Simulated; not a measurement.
# The cluster C4Mg+ (doublet): trial inputs and their diagnosis

2 inputs were typed for the cluster C4Mg+ (doublet). Each is run as it stands; the log then has to tell whether the result can be used.

Computed with an electronic-structure code, Gaussian basis. Level: the settings change from run to run.

1 further run of the same task is left out (it didn't finish).

## (1) The geometry

The geometry comes from an earlier relaxation with PBE0-D4/def2-SVP; it is a stationary point.

5 atoms, charge 1, spin multiplicity 2.

Atoms are counted from 1 here; the program's logs count them from 0.

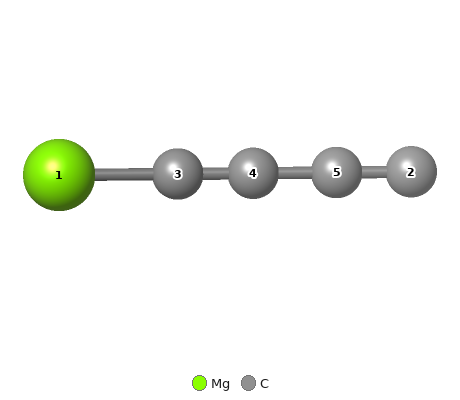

The structure; magnesium green, carbon grey; atoms are numbered from 1 in the order of the file.

## (2) Attempt 1

Contents of in.yaml:

```yaml
crystal:
  periodic: [false, false, false]
  atoms:
    - {symbol: Mg, position_ang: [-3.073774, -0.188906, 0.100044]}
    - {symbol: C, position_ang: [2.670077, 0.164361, -0.085505]}
    - {symbol: C, position_ang: [-1.139139, -0.070194, 0.036168]}
    - {symbol: C, position_ang: [0.091252, 0.005508, -0.003500]}
    - {symbol: C, position_ang: [1.451584, 0.089231, -0.047206]}
basis:
  gaussian: {orbitals: pcseg-2}
hamiltonian: {xc: {name: PBE0}, dispersion: d3bjatm}
outputs: {forces: true}
```

Run with:

```
dft run in.yaml --threads 4 --pin off --events-out ev --progress --plain --max-ram 3916MiB
```

What it wrote:

```text
Error: YAML parse error: error: line 12 column 1: unknown field `outputs`, expected one of crystal, accuracy, basis, kpoints, hamiltonian, magnetization, projection, total_charge, correlation, batch, efield, external_charges, scf, relax, neb, saddle, md, ramp, phonons, dielectric, real_time, elastic, magnetic_configurations, gw, evaluate, workflow, output, checkpoint, execution
  --> <input>:12:1
   |
10 |   gaussian: {orbitals: pcseg-2}
11 | hamiltonian: {xc: {name: PBE0}, dispersion: d3bjatm}
12 | outputs: {forces: true}
   | ^ unknown field `outputs`, expected one of crystal, accuracy, basis, kpoints, hamiltonian, magnetization, projection, total_charge, correlation, batch, efield, external_charges, scf, relax, neb, saddle, md, ramp, phonons, dielectric, real_time, elastic, magnetic_configurations, gw, evaluate, workflow, output, checkpoint, execution
```

It took 0.05 s on 4 threads of Arm Neoverse V1, shared host.

What is wrong: Refused before any calculation. The input holds a key that doesn't belong there. It also asks for charge 0 and multiplicity 1, another species or state than the molecule above. To mend it, remove the key, or spell it as the input reference has it, and set charge and spin to those of the species named.

## (3) Attempt 2

Contents of in.yaml:

```yaml
crystal:
  periodic: [false, false, false]
  atoms:
    - {symbol: Mg, position_ang: [-1.844264, -0.132234, 0.070031]}
    - {symbol: C, position_ang: [1.602046, 0.098617, -0.051303]}
    - {symbol: C, position_ang: [-0.797397, -0.049136, 0.021701]}
    - {symbol: C, position_ang: [0.063876, 0.003305, -0.002450]}
    - {symbol: C, position_ang: [1.016109, 0.053539, -0.028324]}
basis:
  gaussian: {orbitals: aug-cc-pVDZ, final_grid: {core_spheres: 8, valence_spheres: 7, degree: 23}}
hamiltonian: {xc: {name: RPBE}, dispersion: d3bjatm}
```

Launched as before.

What it wrote, shortened:

```text
Functional definition: RPBE
  name "RPBE"
  cite "Hammer, Hansen & Nørskov, Phys. Rev. B 59, 7413 (1999) doi:10.1103/PhysRevB.59.7413"
  cite "Perdew, Burke & Ernzerhof, Phys. Rev. Lett. 77, 3865 (1996) doi:10.1103/PhysRevLett.77.3865"
[...]
1209 factors; their error is unknown
[...]
a density is far from that of the atoms, so the factors are made again for it
1335 factors; integrals over basis functions are off by at most 8.0e-5 eV
mean field -9446.52846889 eV, -347.1535181446 hartree, gradient 2.8e-6 eV, S^2 0.000000; 0 other end points of the search recorded, 0 dependent functions left out
reference -9446.52852673 eV, -347.1535202703 hartree; 18, 18 occupied and 101, 101 virtual orbitals, 1335 factors
Total energy: -9447.46640460 eV, -347.1879866463 hartree
```

It took 3.1 s on 4 threads of Arm Neoverse V1, shared host.

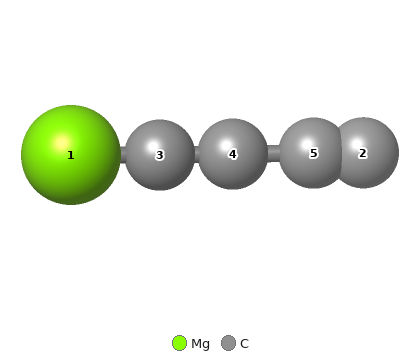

The geometry of this input.

What is wrong: The run converged, but a converged run isn't a right one. The geometry is squeezed well below its size. The shortest distance is 0.59 Å (C2–C5), against 1.22 Å in the relaxed molecule. It also asks for charge 0 and multiplicity 1, another species or state than the molecule above. Its energy is no property of the relaxed molecule. To mend it, use the relaxed coordinates, and set charge and spin to those of the species named.

## (4) How the tries ended

```tsv
attempt	level	ended	cause	time
1	PBE0/pcseg-2	refused	the input holds a key that doesn't belong there	0.05 s
2	RPBE/aug-cc-pVDZ	converged	the geometry is squeezed well below its size	3.1 s
```

In words: 1 refused, 1 converged. A refusal costs next to no computing time. The dangerous case is the input that converges on a wrong geometry, charge, spin, basis or grid: often only a look at the input shows it.
